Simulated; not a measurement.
# Screening in WO3 (P4/nmm)

Wanted: ε∞ of WO3 (P4/nmm) from perturbation theory, a sum over states and the RPA step of G0W0, with cost.

Program: an electronic-structure code. Level of theory: linear response on LDA, plane waves, PAW. Results are calculated unless marked as measured.

The database entry behind the starting cell lists a temperature of 1200 K, so it need not match the best structure at ambient conditions.

### Step 1. Set-up

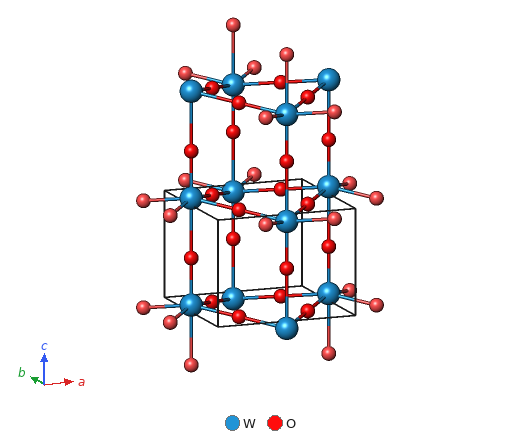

Start, viewed slightly off an axis; tungsten blue, oxygen red. 1×1×2 cells are drawn. Some periodic images of atoms are drawn too.

The cell and positions come from the Crystallography Open Database and are kept as given unless a step says otherwise. Spin-orbit coupling is left out unless a step names it. The default PAW set here is soft_2. Its files were made with PBE.

### Step 2. Response to a homogeneous field

ε∞ sets how strongly the crystal screens. Perturbation theory gives it with local fields and without a sum over empty bands.

This step: dielectric response by perturbation theory, LDA, plane waves, PAW.

The input, input.yaml:

```yaml
crystal:
  lattice:
    - [5.3031, 0.0, 0.0]
    - [0.0, 5.3031, 0.0]
    - [0.0, 0.0, 3.9348]
  atoms:
    - { symbol: W, position: [0.5, 0.0, 0.9336] }
    - { symbol: W, position: [0.0, 0.5, 0.0664] }
    - { symbol: O, position: [0.25, 0.75, 0.0] }
    - { symbol: O, position: [0.75, 0.75, 0.0] }
    - { symbol: O, position: [0.75, 0.25, 0.0] }
    - { symbol: O, position: [0.25, 0.25, 0.0] }
    - { symbol: O, position: [0.5, 0.0, 0.494] }
    - { symbol: O, position: [0.0, 0.5, 0.506] }
kpoints:
  mp_grid: { grid: [4, 4, 6] }
hamiltonian:
  xc: lda
scf:
  occupations: { method: fixed }
dielectric: {}
```

Command:

```bash
$ dft run input.yaml --threads 3 --pin off --max-ram 64512MiB --backend cuda --events-out ev --progress --plain --runs-dir out --devices 1 --max-vram 24GiB  # rebuilt from the run's record
```

Numbers of over 12 decimals in the logs are rounded to 6 here.

Output:

```text
GPUs: using 1 of 1 available (devices: 1).
Engine: dft, x86_64-unknown-linux-gnu
Pseudopotentials: kind: paw
Pseudopotential: W, paw, valence charge 14, recommended cutoff 420 eV (normal), W.paw
Pseudopotential: O, paw, valence charge 6, recommended cutoff 420 eV (normal), O.paw
Functional definition: SPW92
  exchange = slater_x
  correlation = pw_c
device memory: the entry about to start is reckoned to put 2.5 GiB on a device that reports 45.5 GiB free (of which the cap on the GPU budget leaves the run 24.0 GiB)
GPU FFT provider: cuFFT
GPU libraries: cuBLAS 13.8.1, cuFFT 12.4.0, cuSOLVER 12.3.2
Crystal: 8 atoms, lattice volume = 110.658 Å³
Basis set: ecut = 420 eV, 2141 PW (Γ), exchange–correlation on 72×72×54 points (8 copies of the dense FFT grid, shifted against one another)
Bands: 40, of which v1, the nominal top of the filled ones, is band 32 counted from 1 (31 counted from 0)
Symmetry: 16 space group operations
k-points: 42 of 96 (irreducible under 2 space group operations, time reversal used)
Non-local potential: W, projectors of the file, l = 0: 3, l = 1: 2, l = 2: 2, l = 3: 1
Non-local potential: O, projectors of the file, l = 0: 2, l = 1: 2, l = 2: 1
PAW form: soft (Blöchl's): semilocal exchange-correlation on the pseudo side does not see the compensation charge
PAW frozen core: W, regenerated for the run's functional, and the local potential with it (the file was generated under x = pbe(κ = 0.804, μ = 0.219515), c = pbe(β = 0.066725))
PAW frozen core: O, regenerated for the run's functional, and the local potential with it (the file was generated under x = pbe(κ = 0.804, μ = 0.219515), c = pbe(β = 0.066725))
PAW one-centre angular grid: W, 590 points (default); XC on 64 Gauss nodes
PAW one-centre angular grid: O, 110 points (default); XC on 64 Gauss nodes
Initial density: superposition of atomic densities (neutral atoms: chi_scale 0, normalization atom), corrected by the library's trained network
Initial wavefunctions: pseudopotential atomic-orbital guess
GPU buffer pool allocated for 34992 grid points (all kernels)
GPU transforms: local potential and band sums: pruned to the plane-wave sphere, on 36×36×27
Functional: x = slater, c = lda
SCF iter   1: F=—  HF=-23593.504394 eV  |F-HF|=—  |Δ(HF+E_count)|=         —  Δρ=1.93e-2  dr2=4.01e-1  ethr=1.77e-3  ⟨swp⟩=5.0  Hψ=6050  notcnv=0  defer=235
preconditioner: auto → Resta (q_TF=auto, 2.490 Å⁻¹)  ε∞=5.7  [insulator: Δε(μ)=0.213 eV  Ē_g=11.303 eV  n_scr=30 (ndim 8)  ℏωp=24.5 eV  f_vac=0.199  ε∞_Penn≈5.7]
SCF iter   2: F=—  HF=-23593.428838 eV  |F-HF|=—  |Δ(HF+E_count)|=   7.56e-2  Δρ=7.37e-3  dr2=4.43e-2  ethr=6.26e-4  ⟨swp⟩=2.0  Hψ=2855  notcnv=0  defer=232
SCF iter   3: F=—  HF=-23593.419630 eV  |F-HF|=—  |Δ(HF+E_count)|=   9.21e-3  Δρ=2.31e-3  dr2=3.54e-3  ethr=6.92e-5  ⟨swp⟩=2.0  Hψ=2465  notcnv=0  defer=248
SCF iter   4: F=—  HF=-23593.418997 eV  |F-HF|=—  |Δ(HF+E_count)|=   6.33e-4  Δρ=1.08e-3  dr2=1.21e-3  ethr=5.53e-6  ⟨swp⟩=2.7  Hψ=2921  notcnv=0  defer=248
SCF iter   5: F=—  HF=-23593.418889 eV  |F-HF|=—  |Δ(HF+E_count)|=   1.08e-4  Δρ=2.29e-4  dr2=7.18e-5  ethr=1.89e-6  ⟨swp⟩=2.0  Hψ=2400  notcnv=0  defer=208
SCF iter   6: F=—  HF=-23593.418564 eV  |F-HF|=—  |Δ(HF+E_count)|=   3.24e-4  Δρ=1.25e-4  dr2=2.11e-5  ethr=1.12e-7  ⟨swp⟩=2.0  Hψ=2575  notcnv=0  defer=65
SCF iter   7: F=—  HF=-23593.418566 eV  |F-HF|=—  |Δ(HF+E_count)|=   1.97e-6  Δρ=3.35e-5  dr2=1.58e-6  ethr=3.30e-8  ⟨swp⟩=2.1  Hψ=1889  notcnv=0  defer=65
SCF iter   8: F=—  HF=-23593.418948 eV  |F-HF|=—  |Δ(HF+E_count)|=   3.82e-4  Δρ=5.51e-6  dr2=3.15e-8  ethr=2.47e-9  ⟨swp⟩=2.1  Hψ=2229  notcnv=0  defer=65
SCF iter   9: F=—  HF=-23593.418948 eV  |F-HF|=—  |Δ(HF+E_count)|=   6.80e-8  Δρ=1.37e-6  dr2=2.13e-9  ethr=4.93e-11  ⟨swp⟩=2.0  Hψ=2438  notcnv=0  defer=65
SCF iter  10: F=-23593.418948 eV  HF=-23593.418948 eV  |F-HF|=2.55e-11  |Δ(HF+E_count)|=   2.65e-9  Δρ=1.55e-7  dr2=2.87e-11  ethr=1.00e-12  ⟨swp⟩=9.1  Hψ=6835  notcnv=0
SCF 1 converged in 10 iterations: F = -23593.418948 eV  dr2 = 2.87e-11
  greatest PAW one-centre occupation: 1.000 electrons in one spin orbital (limit 2), on the W atom at site 1 (counted from 0), in its partial waves of l = 0
the response reads at least the filled bands of the reference SCF and the lowest empty band at each k-point, and that SCF's band table does not vouch for those bands. The notice of the band table in this run's record says why
device memory: the entry about to start is reckoned to put 0.1 GiB (of the 0.2 GiB reckoned in all, the device holds 0.1 GiB already) on a device that reports 45.4 GiB free (of which the cap on the GPU budget leaves the run 23.9 GiB)
device memory: the entry about to start is reckoned to put 1.6 GiB (of the 1.7 GiB reckoned in all, the device holds 0.1 GiB already) on a device that reports 45.4 GiB free (of which the cap on the GPU budget leaves the run 23.9 GiB)
DFPT response loops at Γ: preconditioner auto → none (the input reference at scf.mixing.eps_inf says where Resta's filter doesn't serve); β = 0.50; Broyden in place of MSR1
── the response to a field inside a basis, on 10×10×12 k-points: an SCF that follows is theirs, and a resumed run solves both again ──
device memory: the entry about to start is reckoned to put 0.4 GiB on a device that reports 45.3 GiB free (of which the cap on the GPU budget leaves the run 23.9 GiB)
GPU FFT provider: cuFFT
GPU libraries: cuBLAS 13.8.1, cuFFT 12.4.0, cuSOLVER 12.3.2
Bands: 33, of which v1, the nominal top of the filled ones, is band 32 counted from 1 (31 counted from 0)
k-points: 90 of 1200
Initial density: handed on by an earlier stage of this run
Initial wavefunctions: pseudopotential atomic-orbital guess (no wavefunctions were taken with the density)
GPU buffer pool allocated for 34992 grid points (all kernels)
GPU transforms: band sums: pruned to the plane-wave sphere, on 36×36×27
Eigensolver: Dense (90 Hₖ)
SCF iter   1: F=—  HF=-23593.383782 eV  |F-HF|=—  |Δ(HF+E_count)|=         —  Δρ=5.81e-4  dr2=2.02e-4  ethr=1.00e-1
preconditioner: auto → Resta (q_TF=auto, 2.490 Å⁻¹)  ε∞=8.1  [insulator: Δε(μ)=0.699 eV  Ē_g=9.160 eV  n_scr=30 (ndim 8)  ℏωp=24.5 eV  f_vac=0.192  ε∞_Penn≈8.1]
SCF iter   2: F=—  HF=-23593.383735 eV  |F-HF|=—  |Δ(HF+E_count)|=   4.69e-5  Δρ=2.98e-4  dr2=2.84e-5  ethr=3.15e-7
SCF iter   3: F=—  HF=-23593.383728 eV  |F-HF|=—  |Δ(HF+E_count)|=   6.70e-6  Δρ=1.14e-4  dr2=1.10e-5  ethr=4.43e-8
SCF iter   4: F=—  HF=-23593.383726 eV  |F-HF|=—  |Δ(HF+E_count)|=   2.03e-6  Δρ=1.94e-5  dr2=3.56e-7  ethr=1.72e-8
SCF iter   5: F=—  HF=-23593.383726 eV  |F-HF|=—  |Δ(HF+E_count)|=   2.40e-8  Δρ=1.34e-5  dr2=1.97e-7  ethr=5.56e-10
SCF iter   6: F=-23593.383726 eV  HF=-23593.383726 eV  |F-HF|=5.86e-10  |Δ(HF+E_count)|=   3.59e-8  Δρ=2.73e-6  dr2=1.27e-8  ethr=3.08e-10
SCF 1 converged in 6 iterations: F = -23593.383726 eV  dr2 = 1.27e-8
  greatest PAW one-centre occupation: 1.000 electrons in one spin orbital (limit 2), on the W atom at site 0 (counted from 0), in its partial waves of l = 0
device memory: the entry about to start is reckoned to put 0.1 GiB (of the 0.2 GiB reckoned in all, the device holds 0.2 GiB already) on a device that reports 48.6 GiB free (of which the cap on the GPU budget leaves the run 23.8 GiB)
device memory: the entry about to start is reckoned to put 2.5 GiB on a device that reports 48.7 GiB free (of which the cap on the GPU budget leaves the run 23.8 GiB)
DFPT response loops at Γ: mixed as the last ones told, above
WARN: field response: inside a basis, on 10×10×12 points, no mesh in reach settles it: take ε∞, Z* and everything formed from them with what they may err, as stated (eps_inf_uncertainty, zstar_uncertainty_e), and compare with field_mesh: kpoints on a denser kpoints.mp_grid
SCF converged after 10 iterations
Free energy (F): -23593.418948 eV
Harris-Foulkes:  -23593.418948 eV  (|F-HF|=2.55e-11)
Internal energy: -23593.418948 eV  (E = F + TS)
E sigma→0 (E₀):  -23593.418948 eV
Fermi energy:    5.829503 eV
--- Per-component energies (eV) ---
  E_band       = -721.021762
  E_kinetic    = 1935.367133
  E_local      = -5477.019867  (includes V_loc(G=0)·N_el)
  E_nonlocal   = 306.886066
  E_hartree    = 2009.560369
  E_xc         = -957.212949
  E_vxc        = -1026.768161  (∫ρ·V_xc dr)
  E_paw        = -17500.448462  (= ΣΔE_a)
  E_vpaw       = -478.622616  (= ΣTr[D̂ρ^β])
  E_aug_tail   = 0.015075  (compensation charges beyond the density's cutoff)
  E_ewald      = -3911.714148
  E_core_change = 1.147835  (= ΣΔE_core)
  E_smearing   = -0.000000  (= −TS)
  E_closure    = 0.000000  (closes the sum)
  Σ components = -23593.418948   (vs F -23593.418948, Δ=0.00e0)
--- Band table (eV; the first three rows and the last of 42) ---
  k-point 0: bands = [... 28 lower, 4.5824, 4.6656, 4.6656, 5.8220, 6.3465, 7.3678, 7.3678, 10.7608, ... 4 higher]
  k-point 1: bands = [... 28 lower, 4.5210, 4.6671, 4.6671, 5.8244, 6.3502, 8.0085, 8.0085, 10.9111, ... 4 higher]
  k-point 2: bands = [... 28 lower, 4.6551, 5.1634, 5.1634, 5.8275, 6.3567, 9.1538, 9.1538, 11.2313, ... 4 higher]
  k-point 41: bands = [... 28 lower, 3.9570, 3.9570, 5.4403, 5.4403, 9.7270, 9.7270, 9.8805, 9.8805, ... 4 higher]
--- Dielectric response (ions clamped): 3 representative field directions + reference, inside a basis on a mesh of 1200 k-points (Σ response iterations 18) ---
  ε∞ (high-frequency dielectric tensor):
        7.736981     0.000000     0.000000
        0.000000     7.736981     0.000000
        0.000000     0.000000     4.582507
  Born effective charges Z* (e; rows j = field, columns β = displacement):
    site 0:
        11.64393   -0.00000   -0.00000
        -0.00000   11.64393    0.00000
         0.00000    0.00000    6.73231
    site 1:
        11.64393   -0.00000   -0.00000
        -0.00000   11.64393    0.00000
         0.00000    0.00000    6.73231
    site 2:
        -5.21724   -3.40283    0.85165
        -3.40283   -5.21724    0.85165
         0.29622    0.29622   -0.95581
    site 3:
        -5.21724    3.40283   -0.85165
         3.40283   -5.21724    0.85165
        -0.29622    0.29622   -0.95581
    site 4:
        -5.21724   -3.40283   -0.85165
        -3.40283   -5.21724   -0.85165
        -0.29622   -0.29622   -0.95581
    site 5:
        -5.21724    3.40283    0.85165
         3.40283   -5.21724   -0.85165
         0.29622   -0.29622   -0.95581
    site 6:
        -1.20946   -0.00000   -0.00000
        -0.00000   -1.20946    0.00000
         0.00000    0.00000   -4.82069
    site 7:
        -1.20946   -0.00000   -0.00000
        -0.00000   -1.20946    0.00000
         0.00000    0.00000   -4.82069
  Z* charge neutrality: 7.283e-3 e pre-enforcement
  solved inside a basis spanned on kpoints, on 10×10×12 k-points, which do not settle them: ε∞ is read to err by 4.6e-2, Z* by 1.1e-1 e (field_mesh: kpoints solves on kpoints); Z* is corrected for what the basis lacks
```

The job ended after 65 s (1 × NVIDIA H100 80GB HBM3 (shared by 3 runs) with 3 threads of AMD EPYC 7R13 (Zen 3), shared host; peak memory 2.6 GiB).

Reading the cycles: dr2 is the Hartree energy of the density residual (eV), the measure of convergence; HF is the Harris–Foulkes estimate of the energy, which meets the free energy F at convergence.

This step gave:

```yaml
stated_error_of_eps_infinity: 0.046
```

One over ε∞ averages 0.16, under the quarter of exact exchange in PBE0, which by this rule of thumb may open the gap too far.

High-frequency dielectric tensor:

```
7.74 0.00 0.00
0.00 7.74 0.00
0.00 0.00 4.58
```

Born effective charge (e), principal values of the symmetric part by kind of site:

```
atom  atoms with these values    low  middle   high   mean
  W1                        2   6.73   11.64  11.64  10.01
  O3                        4  -8.71   -1.81  -0.87  -3.80
  O7                        2  -4.82   -1.21  -1.21  -2.41
```

In full for W1:

```
11.64  0.00  0.00
 0.00 11.64  0.00
 0.00  0.00  6.73
```

### Step 3. Independent-particle spectrum

The independent-particle spectrum shows where the oscillator strength lies, before excitons and local fields.

This step: independent-particle optics on LDA, plane waves, PAW.

input.yaml: that of step 2 with these lines changed.

```diff
@@ -20,2 +20,4 @@
   occupations: { method: fixed }
-dielectric: {}
+  n_extra_bands: 75
+output:
+  optics: { e_range: [0, 25], de: 0.1, sigma: 0.2 }
```

Output:

```text
[...]
GPUs: using 1 of 1 available (devices: 1).
[...]
GPU FFT provider: cuFFT
GPU libraries: cuBLAS 13.8.1, cuFFT 12.4.0, cuSOLVER 12.3.2
Crystal: 8 atoms, lattice volume = 110.658 Å³
Basis set: ecut = 420 eV, 2141 PW (Γ)
Bands: 107, of which v1, the nominal top of the filled ones, is band 32 counted from 1 (31 counted from 0)
Symmetry: 16 space group operations
[...]
k-points: 24 of 96
[...]
GPU buffer pool allocated for 34992 grid points (all kernels)
[...]
SCF iter   1: F=—  HF=-23593.504412 eV  |F-HF|=—  |Δ(HF+E_count)|=         —  Δρ=1.92e-2  dr2=3.98e-1  ethr=1.77e-3  ⟨swp⟩=4.0  Hψ=9008  notcnv=0  defer=1699
[...]
SCF iter  10: F=-23593.418941 eV  HF=-23593.418941 eV  |F-HF|=7.28e-12  |Δ(HF+E_count)|=  7.64e-11  Δρ=7.71e-8  dr2=6.29e-12  ethr=1.00e-12  ⟨swp⟩=13.2  Hψ=20377  notcnv=0
SCF 1 converged in 10 iterations: F = -23593.418941 eV  dr2 = 6.29e-12
[...]
Optics k sum: 0 of 24 k-points
Optics k sum: 2 of 24 k-points
[...]
Optics k sum: 24 of 24 k-points
[...]
SCF converged after 10 iterations
Free energy (F): -23593.418941 eV
[...]
Internal energy: -23593.418941 eV  (E = F + TS)
E sigma→0 (E₀):  -23593.418941 eV
Fermi energy:    5.829504 eV
[...]
--- Band table (eV; the first three rows and the last of 24) ---
  k-point 0: bands = [... 28 lower, 4.5824, 4.6656, 4.6656, 5.8220, 6.3465, 7.3678, 7.3678, 10.7608, ... 71 higher]
  k-point 1: bands = [... 28 lower, 4.5210, 4.6671, 4.6671, 5.8244, 6.3502, 8.0085, 8.0085, 10.9111, ... 71 higher]
  k-point 2: bands = [... 28 lower, 4.6551, 5.1634, 5.1634, 5.8275, 6.3567, 9.1538, 9.1538, 11.2313, ... 71 higher]
  k-point 23: bands = [... 28 lower, 3.9570, 3.9570, 5.4403, 5.4403, 9.7270, 9.7270, 9.8805, 9.8805, ... 71 higher]
```

Wall time 87 s (1 × NVIDIA H100 80GB HBM3 (shared by 3 runs) with 3 threads); peak memory 1.8 GiB; 3.9 min of CPU time.

Numbers from this step:

| Property | Result |
| --- | --- |
| ε∞ without local fields (xx, yy, zz) | 7.986, 7.986, 5.819 |
| electrons in the f-sum (xx, yy, zz) | 48.85, 48.85, 49.13 |
| bands in the explicit sum (the static value is completed to all bands) | 107 |

The sum gives ε∞ = 7.99 and 5.82 without local fields.

The ε₂ has structure finer than the step of the table below, so its rows give means over 1 eV, whole bins alone (the curve runs from 0 to 25 eV). Peaks (eV: height): xx=yy 1.9: 5.65, 5.2: 8.80, 9.2: 5.08; zz 4.3: 7.63, 9.2: 5.97, 17.9: 1.87.

Independent particles, no local fields, Gaussian width 0.2 eV. Table of ε₂ by photon energy; means over each step:

```
photon energy (eV)  xx=yy      zz
                 1  0.125  1.2e-4
                 2   4.41  0.0180
                 3   6.07    1.33
                 4   7.59    6.30
                 5   7.72    6.46
                 6   2.16    4.87
                 7   1.48    3.42
                 8   2.42    4.17
                 9   4.54    5.51
                10   3.02    3.19
                11   1.77    1.79
                12   1.45    1.35
                13   1.62    1.85
                14   1.50    1.90
                15   1.22    1.31
                16  0.961   0.916
                17   1.10   0.957
                18   1.65    1.62
                19   1.52    1.29
                20   1.32   0.985
                21   1.26    1.11
                22   1.09    1.02
                23   1.01   0.842
                24   1.01   0.910
```

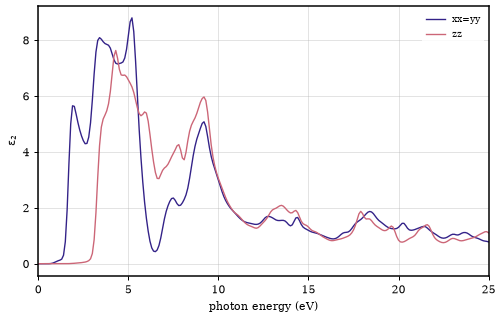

ε₂, plotted against photon energy.

[end of part 1 of 2]

[Paths, hosts, dates, memory and timing lines, banners, echoed tables and standing remarks are left out of the program output.]

[Logs are printed without paths, hosts, clocks, repeated set-up lines and the standing remarks that a program may print on its own settings, such as how far it seeks lower states.]

[Runs of the session that timed out or met a known fault of the program may be left out.]

[Cells called generated may have been cut or substituted from an entry of the Crystallography Open Database or the Materials Project.]

[Hosts, paths, dates, database ids (printed as entryN), source tags and the programs' standing remarks are cut or masked in the printed files.]
